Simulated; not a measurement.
# Magnetic order in a calculation of MnH₂O₂

MnH₂O₂ in the monoclinic space group Cm. Collinear spins, r²SCAN+U. Red arrows stand for moments up, blue ones for moments down; the arrows' direction in space is only a way to draw them. Other atoms are drawn small. Thin lines mark a cell that repeats in the calculation.

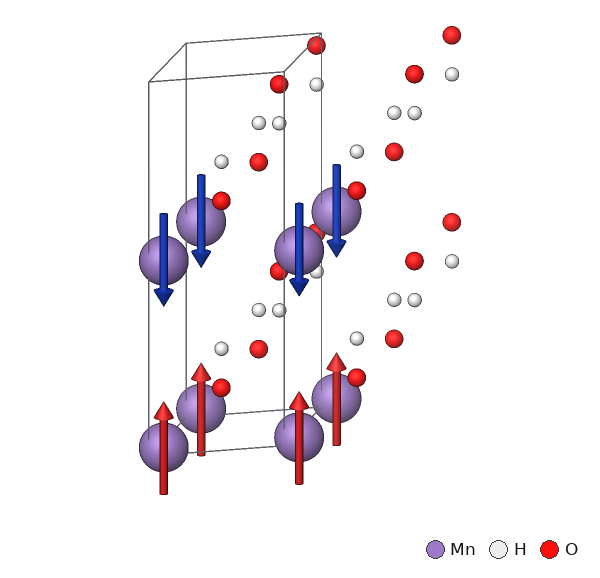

The Mn atoms carry 4.30 μB each, as the program attributes them to the atoms. Counted once each, as many moments point up as down, so the order is antiferromagnetic; the picture shows some atoms more than once. Seen from any one Mn atom, all six Mn at 3.32 Å are parallel; both Mn at 4.63 Å are antiparallel; all twelve Mn at 5.69 Å are antiparallel. Whether this order is the lowest in energy takes runs of other orders to tell.

The run (SCF, r2SCAN+U, spin-polarised, MnH2O2, 10 atoms, k-mesh 10×10×3, cutoff 500 eV) took 57 s on 4 threads of Arm Neoverse V1, shared host.
